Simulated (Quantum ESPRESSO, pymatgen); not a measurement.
# Which functional reproduces the cell of Ba2CoWO6?, part 2 of 2

A determination of Ba2CoWO6 (Journal of Applied Physics 38 1459 1967; from the Crystallography Open Database) has the symmetry Fm-3m by its coordinates and, in the standard setting, a = 8.1030 Å; the temperature isn't stated. Of 1 other database entry left by a screen for date, conditions and known doubts (one for each paper, copies merged, outliers from papers on other subjects dropped), 1 agrees within 0.3 % on the edges; its volume differs by +0.2 %. The runs start from another database entry of the same phase, one of these (a = 8.1080 Å). The calculations give a static lattice, without the thermal and zero-point expansion that the measured cell holds, so a cell somewhat smaller than measured can be the better one. Measured, Ba2CoWO6 is antiferromagnetic below 14 K (arxiv:2408.08680), and the spin runs start from parallel moments. How near does each level of theory come, and at what cost?

Plane-wave DFT relaxations.

So far, conv a (Å): step 2 (PBEsol, the base run (Quantum ESPRESSO, GBRV 1.5 ultrasoft)) 8.03; step 3 (LDA) 7.95; step 4 (vdW-DF-cx) 8.05.

## (5) PBEsol+U (Co 3.3 eV)

Level of this step: DFT, PBEsol+U, plane waves, GBRV 1.5 ultrasoft potentials, scalar-relativistic, ferromagnetic start, cell and ions relaxed at zero pressure, no thermal or zero-point expansion (Quantum ESPRESSO).

A Hubbard U localises the open shell, which usually raises moments and volume.

pw.in

```
&control
  calculation = 'vc-relax'
  pseudo_dir = './'
  outdir = './tmp'
  disk_io = 'none'
  tstress = .true.
  tprnfor = .true.
  forc_conv_thr = 3.89e-04
  etot_conv_thr = 1.0e-4
  nstep = 60
/
&system
  ibrav = 0
  nat = 10
  ntyp = 4
  ecutwfc = 40
  ecutrho = 240
  occupations = 'smearing'
  smearing = 'fd'
  degauss = 0.00367
  nspin = 2
  starting_magnetization(2) = 0.40
/
&electrons
  conv_thr = 5.0e-08
  mixing_beta = 0.4
  electron_maxstep = 120
/
&ions
/
&cell
  press_conv_thr = 0.15
/
ATOMIC_SPECIES
  Ba 137.327 ba_pbesol_v1.uspp.F.UPF
  Co 58.933 co_pbesol_v1.2.uspp.F.UPF
  W 183.840 w_pbesol_v1.2.uspp.F.UPF
  O 15.999 o_pbesol_v1.2.uspp.F.UPF
CELL_PARAMETERS angstrom
  0.00000000 4.05399500 4.05399500
  4.05399500 0.00000000 4.05399500
  4.05399500 4.05399500 0.00000000
ATOMIC_POSITIONS crystal
  Ba 0.25000000 0.25000000 0.25000000
  Ba 0.75000000 0.75000000 0.75000000
  Co 0.00000000 0.00000000 0.00000000
  W 0.50000000 0.50000000 0.50000000
  O 0.73750000 0.26250000 0.26250000
  O 0.26250000 0.73750000 0.26250000
  O 0.26250000 0.73750000 0.73750000
  O 0.73750000 0.26250000 0.73750000
  O 0.26250000 0.26250000 0.73750000
  O 0.73750000 0.73750000 0.26250000
K_POINTS automatic
  6 6 6 0 0 0
HUBBARD ortho-atomic
  U Co-3d 3.3
```

The run is started by

```sh
OMP_NUM_THREADS=1 mpirun -n 4 pw.x -nk 4 -in pw.in > pw.x.log
```

Output:

```text
[banner, memory and clock lines left out]
Program PWSCF v.7.5 starts

          URL

     Message from routine setup:
     using ibrav=0 with symmetry is DISCOURAGED, use correct ibrav instead

     G-vector sticks info

     bravais-lattice index     =            0
     lattice parameter (alat)  =      10.8342  a.u.
     unit-cell volume          =     899.2413 (a.u.)^3
     number of atoms/cell      =           10
[...]
Computing stress (Cartesian axis) and pressure

     negative rho (up, down):  1.194E-01 1.193E-01
          total   stress  (Ry/bohr**3)                   (kbar)     P=       -0.48
[...]
-0.00000000  -0.00000329  -0.00000000           -0.00       -0.48       -0.00
  -0.00000000   0.00000000  -0.00000329           -0.00        0.00       -0.48

     Message from routine punch:
     Nothing written, as per user request (disk_io='none')

     [... timings left out ...]
[key lines of the parts left out:]
!    total energy              =    -791.75999607 Ry
total magnetization       =     3.00 Bohr mag/cell
the Fermi energy is    12.0605 ev
convergence has been achieved in  14 iterations
```

The job ended after 4.9 min (4 MPI ranks of Arm Neoverse V2, shared host; peak memory 1 GiB).

Conventional cell: a = 8.0567 Å (-0.57 %); volume 13.074 Å³ an atom; total moment 3.00 μB a primitive cell.

PBEsol+U (Co 3.3 eV): volume error -1.7 %, against -2.6 % for PBEsol; the edges move by 0.32 % at most.

## (6) PBEsol, fixed cell

Holding the starting cell shows how hard the functional pushes on it, and relaxing the atoms shows whether the given positions are at rest.

Changes to pw.in since step 5:

```diff
@@ -1,3 +1,3 @@
 &control
-  calculation = 'vc-relax'
+  calculation = 'relax'
   pseudo_dir = './'
@@ -30,5 +30,2 @@
 /
-&cell
-  press_conv_thr = 0.15
-/
 ATOMIC_SPECIES
@@ -55,3 +52 @@
   6 6 6 0 0 0
-HUBBARD ortho-atomic
-  U Co-3d 3.3
```

Output:

```text
[banner, memory and clock lines left out]
Program PWSCF v.7.5 starts

          URL

     Message from routine setup:
     using ibrav=0 with symmetry is DISCOURAGED, use correct ibrav instead

     G-vector sticks info

     bravais-lattice index     =            0
     lattice parameter (alat)  =      10.8342  a.u.
     unit-cell volume          =     899.2413 (a.u.)^3
     number of atoms/cell      =           10
[...]
End of BFGS Geometry Optimization

     Final energy             =    -791.8765177054 Ry

     File ./tmp/pwscf.bfgs deleted, as requested
Begin final coordinates

ATOMIC_POSITIONS (crystal)
[...]
O                0.2599450452        0.2599450452        0.7400549548
O                0.7400549548        0.7400549548        0.2599450452
End final coordinates

     Message from routine punch:
     Nothing written, as per user request (disk_io='none')

     [... timings left out ...]
[key lines of the parts left out:]
!    total energy              =    -791.87651771 Ry
total magnetization       =     3.00 Bohr mag/cell
the Fermi energy is    12.1264 ev
convergence has been achieved in   6 iterations
```

The job ended after 2.8 min (4 MPI ranks; peak memory 0.94 GiB; 11 min of CPU time).

Fixed cell: the pressure is -4.0 GPa, so this level wants a smaller cell; atoms move by 0.021 Å at most.

## (7) rev-vdW-DF2

rev-vdW-DF2 pairs the second vdW-DF kernel with a softer exchange; it runs on the PBE potentials.

Changes to pw.in since step 6:

```diff
@@ -1,3 +1,3 @@
 &control
-  calculation = 'relax'
+  calculation = 'vc-relax'
   pseudo_dir = './'
@@ -20,2 +20,3 @@
   degauss = 0.00367
+  input_dft = 'vdw-df2-b86r'
   nspin = 2
@@ -30,7 +31,10 @@
 /
+&cell
+  press_conv_thr = 0.15
+/
 ATOMIC_SPECIES
-  Ba 137.327 ba_pbesol_v1.uspp.F.UPF
-  Co 58.933 co_pbesol_v1.2.uspp.F.UPF
-  W 183.840 w_pbesol_v1.2.uspp.F.UPF
-  O 15.999 o_pbesol_v1.2.uspp.F.UPF
+  Ba 137.327 ba_pbe_v1.uspp.F.UPF
+  Co 58.933 co_pbe_v1.2.uspp.F.UPF
+  W 183.840 w_pbe_v1.2.uspp.F.UPF
+  O 15.999 o_pbe_v1.2.uspp.F.UPF
 CELL_PARAMETERS angstrom
```

Output:

```text
[banner, memory and clock lines left out]
Program PWSCF v.7.5 starts

          URL

     IMPORTANT: XC functional enforced from input :
     Exchange-correlation= VDW-DF2-B86R
                           (   1   4  26   0   2   0   0)
     Any further DFT definition will be discarded
     Please, verify this is what you really want

     Message from routine setup:
[...]
Message from routine punch:
     Nothing written, as per user request (disk_io='none')

     [... timings left out ...]
Note: The following floating-point exceptions are signalling: IEEE_UNDERFLOW_FLAG
Note: The following floating-point exceptions are signalling: IEEE_UNDERFLOW_FLAG
Note: The following floating-point exceptions are signalling: IEEE_UNDERFLOW_FLAG
Note: The following floating-point exceptions are signalling: IEEE_UNDERFLOW_FLAG
[key lines of the parts left out:]
!    total energy              =    -793.12587176 Ry
total magnetization       =     3.00 Bohr mag/cell
the Fermi energy is    12.2459 ev
convergence has been achieved in  14 iterations
```

The job ended after 5.5 min (4 MPI ranks; peak memory 1.1 GiB).

Conventional cell: a = 8.0927 Å (-0.13 %); volume 13.250 Å³ an atom; total moment 3.00 μB a primitive cell.

rev-vdW-DF2: volume error -0.4 %, against -2.6 % for PBEsol; the edges move by 0.77 % at most.

## (8) PBEsol (QE, PseudoDojo)

Quantum ESPRESSO runs PBEsol again with another set of potentials, PseudoDojo 0.4.1 norm-conserving, and a cutoff of 1143 eV that wasn't tested.

Changes to pw.in since step 7:

```diff
@@ -15,4 +15,4 @@
   ntyp = 4
-  ecutwfc = 40
-  ecutrho = 240
+  ecutwfc = 84
+  ecutrho = 336
   occupations = 'smearing'
@@ -20,3 +20,2 @@
   degauss = 0.00367
-  input_dft = 'vdw-df2-b86r'
   nspin = 2
@@ -35,6 +34,6 @@
 ATOMIC_SPECIES
-  Ba 137.327 ba_pbe_v1.uspp.F.UPF
-  Co 58.933 co_pbe_v1.2.uspp.F.UPF
-  W 183.840 w_pbe_v1.2.uspp.F.UPF
-  O 15.999 o_pbe_v1.2.uspp.F.UPF
+  Ba 137.327 Ba.upf
+  Co 58.933 Co.upf
+  W 183.840 W.upf
+  O 15.999 O.upf
 CELL_PARAMETERS angstrom
```

Output:

```text
[banner, memory and clock lines left out]
Program PWSCF v.7.5 starts

          URL

     Message from routine setup:
     using ibrav=0 with symmetry is DISCOURAGED, use correct ibrav instead

     G-vector sticks info

     bravais-lattice index     =            0
     lattice parameter (alat)  =      10.8342  a.u.
     unit-cell volume          =     899.2413 (a.u.)^3
     number of atoms/cell      =           10
[...]
Computing stress (Cartesian axis) and pressure

          total   stress  (Ry/bohr**3)                   (kbar)     P=       -1.68
[...]
0.00000000  -0.00001145   0.00000000            0.00       -1.68        0.00
   0.00000000   0.00000000  -0.00001145            0.00        0.00       -1.68

     Message from routine punch:
     Nothing written, as per user request (disk_io='none')

     [... timings left out ...]
[key lines of the parts left out:]
!    total energy              =    -768.27995172 Ry
total magnetization       =     3.00 Bohr mag/cell
the Fermi energy is    12.6716 ev
convergence has been achieved in  14 iterations
```

The job ended after 7 min (4 MPI ranks; peak memory 1.1 GiB; 28 min of CPU time).

Conventional cell: a = 8.0188 Å (-1.04 %); volume 12.890 Å³ an atom; total moment 3.00 μB a primitive cell.

PBEsol (QE, PseudoDojo): volume error -3.1 %, against -2.6 % for PBEsol; the edges move by 0.15 % at most.

## (9) PBEsol-D3(BJ)

Semilocal functionals miss long-range dispersion, so an attractive term is added, which should shrink the cell.

Changes to pw.in since step 8:

```diff
@@ -15,4 +15,4 @@
   ntyp = 4
-  ecutwfc = 84
-  ecutrho = 336
+  ecutwfc = 40
+  ecutrho = 240
   occupations = 'smearing'
@@ -20,2 +20,5 @@
   degauss = 0.00367
+  vdw_corr = 'dft-d3'
+  dftd3_version = 4
+  dftd3_threebody = .false.
   nspin = 2
@@ -34,6 +37,6 @@
 ATOMIC_SPECIES
-  Ba 137.327 Ba.upf
-  Co 58.933 Co.upf
-  W 183.840 W.upf
-  O 15.999 O.upf
+  Ba 137.327 ba_pbesol_v1.uspp.F.UPF
+  Co 58.933 co_pbesol_v1.2.uspp.F.UPF
+  W 183.840 w_pbesol_v1.2.uspp.F.UPF
+  O 15.999 o_pbesol_v1.2.uspp.F.UPF
 CELL_PARAMETERS angstrom
```

Output:

```text
[banner, memory and clock lines left out]
Program PWSCF v.7.5 starts

          URL

     Message from routine setup:
     using ibrav=0 with symmetry is DISCOURAGED, use correct ibrav instead

     G-vector sticks info

     bravais-lattice index     =            0
     lattice parameter (alat)  =      10.8342  a.u.
     unit-cell volume          =     899.2413 (a.u.)^3
     number of atoms/cell      =           10
[...]
Message from routine punch:
     Nothing written, as per user request (disk_io='none')

     [... timings left out ...]
Note: The following floating-point exceptions are signalling: IEEE_UNDERFLOW_FLAG
Note: The following floating-point exceptions are signalling: IEEE_UNDERFLOW_FLAG
Note: The following floating-point exceptions are signalling: IEEE_UNDERFLOW_FLAG
Note: The following floating-point exceptions are signalling: IEEE_UNDERFLOW_FLAG
[key lines of the parts left out:]
!    total energy              =    -792.05360289 Ry
total magnetization       =     3.00 Bohr mag/cell
the Fermi energy is    13.0051 ev
convergence has been achieved in  14 iterations
```

Elapsed: 4.1 min, on 4 MPI ranks; peak memory 1 GiB.

Conventional cell: a = 7.9787 Å (-1.53 %); volume 12.698 Å³ an atom; total moment 3.00 μB a primitive cell.

PBEsol-D3(BJ): volume error -4.5 %, against -2.6 % for PBEsol; the edges move by 0.65 % at most.

## (10) All runs together

```
                    run  Δa (%)  ΔV (%)  largest atom shift from the start (Å)  wall time
                 PBEsol   -0.89    -2.6                                  0.031    4.1 min
                    LDA   -1.88    -5.5                                  0.040    4.2 min
              vdW-DF-cx   -0.63    -1.9                                  0.031    4.5 min
   PBEsol+U (Co 3.3 eV)   -0.57    -1.7                                  0.021    4.9 min
            rev-vdW-DF2   -0.13    -0.4                                  0.026    5.5 min
PBEsol (QE, PseudoDojo)   -1.04    -3.1                                  0.027      7 min
          PBEsol-D3(BJ)   -1.53    -4.5                                  0.038    4.1 min
```

Shifts are changes of fractional coordinates times the final cell. Quantum ESPRESSO times are on 4 MPI ranks of Arm Neoverse V2, shared host.

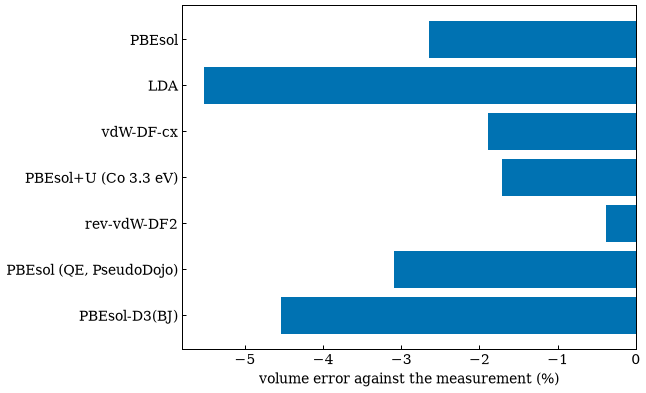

Volume error of each run; bars to the left are cells smaller than measured.

## (11) Outcome

| Item | Value |
| --- | --- |
| measured volume | 13.301 Å³ an atom |
| range over the levels shown, base settings | -5.5 to -0.4 % |
| a, rev-vdW-DF2 | 8.0927 Å (measured 8.1030 Å) |

**Reading.** Among the levels shown here at base settings, second runs of a level in another program or with other potentials apart, nearest the measured volume is rev-vdW-DF2 (-0.4 %) and furthest LDA (-5.5 %). Thermal and zero-point motion add to the measured volume, from a few tenths of a percent in stiff or open networks to a few percent in soft salts, soft metals and crystals of the lightest elements, and a static lattice lacks it, so the fair target lies somewhat below the measured value, by an amount that wasn't calculated. The other entries differ from the reference by up to 0.2 % in volume. The order among levels that lie close together is therefore not settled, and convergence was looked at for the base level at most. PBEsol adds 2.9 points of volume to LDA, and both lie below the measurement. Dispersion changes the volume by -1.9 points in PBEsol-D3(BJ). PBEsol (QE, PseudoDojo) lands -0.4 points from the PBEsol run with GBRV potentials; its own cutoff and mesh weren't tested. The U moves the volume by +0.9 points, the total moment from 3.00 to 3.00 μB and the absolute one from 3.26 to 3.22 μB; what a given U does depends on the projectors. Measured, Ba2CoWO6 is antiferromagnetic below 14 K (arxiv:2408.08680), so the room-temperature cell is that of the paramagnetic state. The ferromagnetic start is therefore the wrong order, and the errors mix the functional with it. No run shown here has spin-orbit coupling, which can matter for elements this heavy. Among the Quantum ESPRESSO levels shown, wall times run from 4.1 min (PBEsol) to 5.5 min (rev-vdW-DF2); they depend on the number of relaxation steps and on a shared host as well as on the functional. The series held 8 more runs that this account leaves out, of which 2 used unsound settings on purpose. A further level at base settings is among them, so «nearest», «furthest» and the ranges hold for the levels shown alone.

[Logs are printed without paths, hosts, clocks, repeated set-up lines and the standing remarks that a program may print on its own settings, such as how far it seeks lower states.]

[Hosts, paths, dates, database ids (printed as entryN), source tags and the programs' standing remarks are cut or masked in the printed files.]

[Quantum ESPRESSO's closing line is left out.]
